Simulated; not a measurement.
# CH₅O₂Sc: single points with varied inputs, part 2 of 2

Gaussian basis; the settings change from run to run.

**6. wB97X-V/def2-TZVP**

This run has a point charge of 2.00 e beside it.

The input, in.yaml:

```yaml
crystal:
  periodic: [false, false, false]
  atoms:
    - {symbol: C, position_ang: [-0.084117, 1.008717, -1.211997]}
    - {symbol: Sc, position_ang: [0.013092, -0.406981, 0.470187]}
    - {symbol: O, position_ang: [1.349958, -1.705430, 0.370995]}
    - {symbol: O, position_ang: [-1.221152, -0.156161, 1.848011]}
    - {symbol: H, position_ang: [0.104148, 0.524550, -2.178526]}
    - {symbol: H, position_ang: [0.687000, 1.785681, -1.107748]}
    - {symbol: H, position_ang: [-1.045305, 1.530667, -1.283988]}
    - {symbol: H, position_ang: [1.971704, -2.419672, 0.470739]}
    - {symbol: H, position_ang: [-1.775309, -0.161370, 2.622327]}
basis:
  gaussian: {orbitals: def2-TZVP, point_charges: [{charge: 2.00, position_ang: [5.827, -0.055, -0.812]}]}
hamiltonian: {xc: {name: wB97X-V}}
output: {forces: true}
```

Command:

```sh
> dft run in.yaml --threads 4 --pin off --events-out ev --progress --plain --max-ram 10444MiB
```

The log of the run, cut to the lines that bear on the results:

```text
Functional definition: wB97X-V
  name "wB97X-V"
  cite "Mardirossian & Head-Gordon, Phys. Chem. Chem. Phys. 16, 9904 (2014) doi:10.1039/C3CP54374A"
  cite "Becke, J. Chem. Phys. 107, 8554 (1997) doi:10.1063/1.475007"
  cite "Vydrov & Van Voorhis, J. Chem. Phys. 133, 244103 (2010) doi:10.1063/1.3521275"
[...]
      + integral(e_c_pw_opposite_spin*poly(b97_u_opposite, cos0, cos1)) + vv10(b, c)
1233 factors; their error is unknown
296 factors; integrals over basis functions are off by at most 9.3e-6 eV
[...]
mean field -25913.65171705 eV, -952.3091356977 hartree, gradient 7.9e-5 eV, S^2 0.000000; 0 other end points of the search recorded, 0 dependent functions left out
[...]
reference -25913.65171378 eV, -952.3091355775 hartree; 24, 24 occupied and 144, 144 virtual orbitals, 1233 factors
Total energy: -25913.65171378 eV, -952.3091355775 hartree
Atom 0 at    -0.084117     1.008717    -1.211997 Å, force     0.360504    -0.081217     0.020233 eV/Å
Atom 1 at     0.013092    -0.406981     0.470187 Å, force    -1.750876     0.357443     0.511837 eV/Å
Atom 2 at     1.349958    -1.705430     0.370995 Å, force     1.419750    -0.072382    -0.229873 eV/Å
Atom 3 at    -1.221152    -0.156161     1.848011 Å, force     0.633593    -0.040734    -0.461348 eV/Å
Atom 4 at     0.104148     0.524550    -2.178526 Å, force    -0.049225    -0.006193    -0.080313 eV/Å
Atom 5 at     0.687000     1.785681    -1.107748 Å, force     0.012820     0.204907    -0.050008 eV/Å
Atom 6 at    -1.045305     1.530667    -1.283988 Å, force     0.050131    -0.028655     0.046218 eV/Å
Atom 7 at     1.971704    -2.419672     0.470739 Å, force    -0.321669    -0.341293     0.143528 eV/Å
Atom 8 at    -1.775309    -0.161370     2.622327 Å, force    -0.182534     0.008020     0.138777 eV/Å
Dipole moment:    -0.358032    -0.276289     0.438242 e Å
```

Run time: 7.5 s. Hardware: 4 threads of Arm Neoverse V1, shared host; peak memory 0.51 GiB.

Largest force 1.859 eV/Å, dipole 3.02 D.

**7. B97M-V/def2-TZVPP**

in.yaml: that of step 6 with these lines changed.

```diff
@@ -13,4 +13,4 @@
 basis:
-  gaussian: {orbitals: def2-TZVP, point_charges: [{charge: 2.00, position_ang: [5.827, -0.055, -0.812]}]}
-hamiltonian: {xc: {name: wB97X-V}}
+  gaussian: {orbitals: def2-TZVPP}
+hamiltonian: {xc: {name: B97M-V}}
 output: {forces: true}
```

Same command.

The log of the run, cut to the lines that bear on the results:

```text
Functional definition: B97M-V
  name "B97M-V"
  cite "Mardirossian & Head-Gordon, J. Chem. Phys. 142, 074111 (2015) doi:10.1063/1.4907719"
  cite "Becke, J. Chem. Phys. 107, 8554 (1997) doi:10.1063/1.475007"
  cite "Vydrov & Van Voorhis, J. Chem. Phys. 133, 244103 (2010) doi:10.1063/1.3521275"
  # Of w^i u^j: cxij and so on, Table III.
[...]
  gx(w, u) = cx00 + cx01*u + cx02*u^2 + (cx10 + cx11*u)*w
  gss(w, u) = css00 + css02*u^2 + css10*w + (css32*w^3 + css42*w^4)*u^2
  gos(w, u) = cos00 + cos01*u + cos03*u^3 + cos10*w + cos32*w^3*u^2
[...]
      + integral(e_c_pw_mod_opposite_spin*gos(b97_w_opposite, b97_u_opposite)) + vv10(b, c)
1216 factors; their error is unknown
[...]
mean field -25911.70597766 eV, -952.2376310939 hartree, gradient 2.2e-5 eV, S^2 0.000000; 0 other end points of the search recorded, 0 dependent functions left out
[...]
Total energy: -25911.70606748 eV, -952.2376343948 hartree
Atom 0 at    -0.084117     1.008717    -1.211997 Å, force    -0.019374     0.102995    -0.130662 eV/Å
Atom 1 at     0.013092    -0.406981     0.470187 Å, force    -0.002416    -0.006055     0.004738 eV/Å
Atom 2 at     1.349958    -1.705430     0.370995 Å, force     0.243880    -0.243478    -0.008281 eV/Å
Atom 3 at    -1.221152    -0.156161     1.848011 Å, force    -0.221596     0.038164     0.258032 eV/Å
Atom 4 at     0.104148     0.524550    -2.178526 Å, force    -0.028673     0.108761     0.126107 eV/Å
Atom 5 at     0.687000     1.785681    -1.107748 Å, force    -0.119365    -0.096633    -0.045133 eV/Å
Atom 6 at    -1.045305     1.530667    -1.283988 Å, force     0.159714    -0.054128    -0.022853 eV/Å
Atom 7 at     1.971704    -2.419672     0.470739 Å, force    -0.135303     0.153027    -0.016459 eV/Å
Atom 8 at    -1.775309    -0.161370     2.622327 Å, force     0.123133    -0.002653    -0.165489 eV/Å
Dipole moment:     0.018904    -0.307405     0.356394 e Å
```

Run time: 11 s. Hardware: 4 threads of Arm Neoverse V1, shared host; peak memory 0.37 GiB.

Largest force 0.345 eV/Å, dipole 2.26 D.

**8. B2PLYP/x2c-TZVPPall**

Options: multiplicity 3, high accuracy.

in.yaml: that of step 7 with these lines changed.

```diff
@@ -13,4 +13,5 @@
 basis:
-  gaussian: {orbitals: def2-TZVPP}
-hamiltonian: {xc: {name: B97M-V}}
-output: {forces: true}
+  gaussian: {orbitals: x2c-TZVPPall}
+magnetization: {spin_polarized: true, initial_magnetization: 2}
+hamiltonian: {xc: {name: B2PLYP}}
+accuracy: high
```

The command is unchanged.

The log of the run, cut to the lines that bear on the results:

```text
Functional definition: B2PLYP
  name "B2PLYP"
  cite "Grimme, J. Chem. Phys. 124, 034108 (2006) doi:10.1063/1.2148954"
  cite "Becke, Phys. Rev. A 38, 3098 (1988) doi:10.1103/PhysRevA.38.3098"
  cite "Lee, Yang & Parr, Phys. Rev. B 37, 785 (1988) doi:10.1103/PhysRevB.37.785"
[...]
3908 factors; integrals over basis functions are off by at most 2.0e-8 eV
[...]
mean field -25998.52572878 eV, -955.4281980990 hartree, gradient 9.5e-8 eV, S^2 2.005137; 2 other end points of the search recorded, 0 dependent functions left out
8 core orbitals not correlated: weight in the atoms' cores, before any rotation towards them, 1.000 or more for the frozen orbitals, at most 0.000 for the correlated occupied ones
reference -25998.52575871 eV, -955.4281991988 hartree; 17, 15 occupied and 202, 204 virtual orbitals, 3908 factors
second order -31.24882098 eV of doubles, -0.00000000 eV of singles
Total energy: -26006.96294037 eV, -955.7382599060 hartree
Relativity: scalar
```

It took 39 s on 4 threads of Arm Neoverse V1, shared host; peak memory 1.7 GiB.

⟨S²⟩ 2.005.

**9. BLYP/def2-mTZVPP**

in.yaml: that of step 8 with these lines changed.

```diff
@@ -13,5 +13,4 @@
 basis:
-  gaussian: {orbitals: x2c-TZVPPall}
-magnetization: {spin_polarized: true, initial_magnetization: 2}
-hamiltonian: {xc: {name: B2PLYP}}
-accuracy: high
+  gaussian: {orbitals: def2-mTZVPP}
+hamiltonian: {xc: {name: BLYP}}
+output: {forces: true}
```

Same command.

The log of the run, cut to the lines that bear on the results:

```text
Functional definition: BLYP
  name "BLYP"
  cite "Becke, Phys. Rev. A 38, 3098 (1988) doi:10.1103/PhysRevA.38.3098"
  cite "Lee, Yang & Parr, Phys. Rev. B 37, 785 (1988) doi:10.1103/PhysRevB.37.785"
[...]
1198 factors; their error is unknown
[...]
mean field -25917.11573662 eV, -952.4364360688 hartree, gradient 5.8e-5 eV, S^2 0.000000; 0 other end points of the search recorded, 0 dependent functions left out
[...]
reference -25917.11607438 eV, -952.4364484812 hartree; 24, 24 occupied and 101, 101 virtual orbitals, 1198 factors
Total energy: -25917.11607438 eV, -952.4364484812 hartree
Atom 0 at    -0.084117     1.008717    -1.211997 Å, force    -0.022662     0.061830    -0.086799 eV/Å
Atom 1 at     0.013092    -0.406981     0.470187 Å, force    -0.026663     0.136181    -0.173363 eV/Å
Atom 2 at     1.349958    -1.705430     0.370995 Å, force     0.093400     0.038899    -0.178063 eV/Å
Atom 3 at    -1.221152    -0.156161     1.848011 Å, force    -0.106616     0.160872    -0.064465 eV/Å
Atom 4 at     0.104148     0.524550    -2.178526 Å, force     0.037974    -0.083016    -0.190109 eV/Å
Atom 5 at     0.687000     1.785681    -1.107748 Å, force     0.149158     0.155705     0.012159 eV/Å
Atom 6 at    -1.045305     1.530667    -1.283988 Å, force    -0.181174     0.106852    -0.021020 eV/Å
Atom 7 at     1.971704    -2.419672     0.470739 Å, force     0.447045    -0.541389     0.110890 eV/Å
Atom 8 at    -1.775309    -0.161370     2.622327 Å, force    -0.390462    -0.035934     0.590770 eV/Å
Dipole moment:     0.022183    -0.307017     0.358085 e Å
```

It took 1.4 s on 4 threads of Arm Neoverse V1, shared host.

Largest force 0.711 eV/Å, dipole 2.27 D.

**10. wB97/pcseg-2**

in.yaml: that of step 9 with these lines changed.

```diff
@@ -13,4 +13,3 @@
 basis:
-  gaussian: {orbitals: def2-mTZVPP}
-hamiltonian: {xc: {name: BLYP}}
-output: {forces: true}
+  gaussian: {orbitals: pcseg-2}
+hamiltonian: {xc: {name: wB97}}
```

The command is unchanged.

The log of the run, cut to the lines that bear on the results:

```text
Functional definition: wB97
  name "wB97"
  cite "Chai & Head-Gordon, J. Chem. Phys. 128, 084106 (2008) doi:10.1063/1.2834918"
  cite "Becke, J. Chem. Phys. 107, 8554 (1997) doi:10.1063/1.475007"
[...]
  # The coefficients of nought are those of the uniform gas.
[...]
      + integral(e_c_pw_opposite_spin*poly(b97_u_opposite, 1, cos1, cos2, cos3, cos4))
1153 factors; their error is unknown
351 factors; integrals over basis functions are off by at most 2.4e-5 eV
[...]
mean field -25918.01470081 eV, -952.4694723933 hartree, gradient 4.4e-5 eV, S^2 0.000000; 0 other end points of the search recorded, 0 dependent functions left out
reference -25918.01468874 eV, -952.4694719498 hartree; 24, 24 occupied and 192, 192 virtual orbitals, 1153 factors
Total energy: -25918.01468874 eV, -952.4694719498 hartree
```

It took 5 s on 4 threads of Arm Neoverse V1, shared host; peak memory 0.39 GiB.

**11. The runs in one table**

```
               level  charge  multiplicity               geometry  functions  energy (eV)   time
r2SCAN50/def2-mTZVPP       1             2                 scaled        125   -25893.898   13 s
         BHLYP/6-31G       0             1                 shaken         66   -25980.822  1.3 s
    wB97X/def2-TZVPP       0             1                relaxed        227   -25916.953    8 s
     PBE-QIDH/STO-3G       1             2                relaxed         38   -25611.732    3 s
   wB97X-V/def2-TZVP       0             1  relaxed, point charge        168   -25913.652  7.5 s
   B97M-V/def2-TZVPP       0             1                relaxed        227   -25911.706   11 s
 B2PLYP/x2c-TZVPPall       0             3                relaxed        227   -26006.963   39 s
    BLYP/def2-mTZVPP       0             1                relaxed        125   -25917.116  1.4 s
        wB97/pcseg-2       0             1                relaxed        216   -25918.015    5 s
```

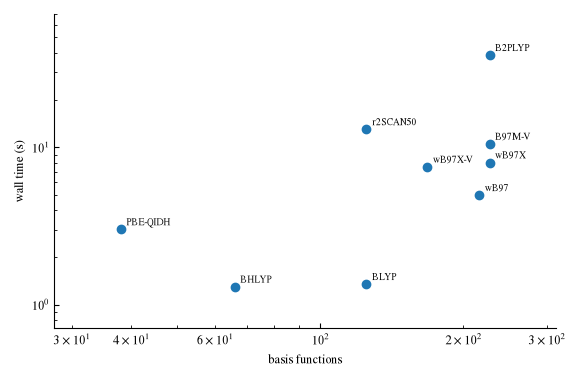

Wall time against the number of basis functions (shared host).

**12. Summary of results**

What follows sums up all 2 parts.

| quantity | value |
| --- | --- |
| runs | 9 |
| quickest | BHLYP/6-31G, 1.3 s |
| slowest | B2PLYP/x2c-TZVPPall, 39 s |
| spread of total energies, same state and geometry | 6.3 eV |
| dipole, same state and geometry | 2.22 to 2.27 D |

B2PLYP/x2c-TZVPPall took 30 times as long as BHLYP/6-31G. The jobs differ in tasks and options as well as level. The totals spread over 6 eV; they can't be compared across methods or bases. At the PBE0-D4/def2-TZVP geometry and in the same state, runs without warnings or point charges leave forces up to 0.71 eV/Å (BLYP/def2-mTZVPP), against 72.1 eV/Å where the atoms were moved. At that geometry and state the dipole changes by 2 % between the lowest and highest value.
